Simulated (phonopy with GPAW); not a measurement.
# How the atoms of Sr₃SnO vibrate

Sr₃SnO (space group Pm3̄m, No. 221); a = 5.035 Å. The arrows show how the atoms move in two of the vibrations at the zone centre; half a period later all arrows turn round. Modes computed with LDA in GPAW and phonopy by finite displacements in a 1 × 1 × 1 supercell (8 × 8 × 8 k-points for the unit cell).

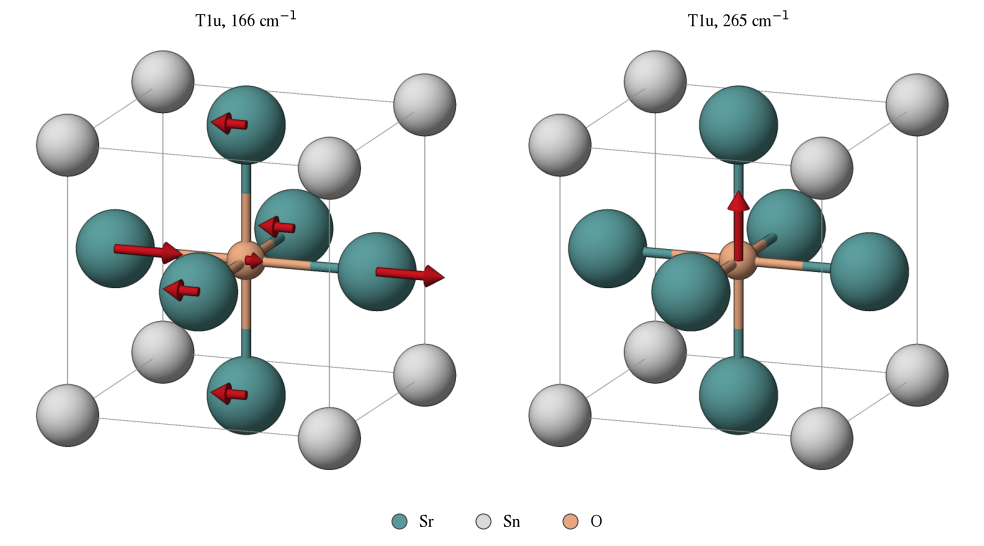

The T1u mode at 166 cm⁻¹ is threefold, so the motion can also point elsewhere; in it the Sn atom stays at rest and the Sr atoms and the O atom move. The T1u mode at 265 cm⁻¹ is threefold, so the motion can also point elsewhere; in it O has 95 % of the kinetic energy.

Cost of the run (GPAW, forces on displaced supercells, LDA, Sr3SnO, 5 atoms, k-mesh 8×8×8, supercell 1×1×1): 2.5 min of wall time on 8 MPI ranks of Arm Neoverse V1, shared host.
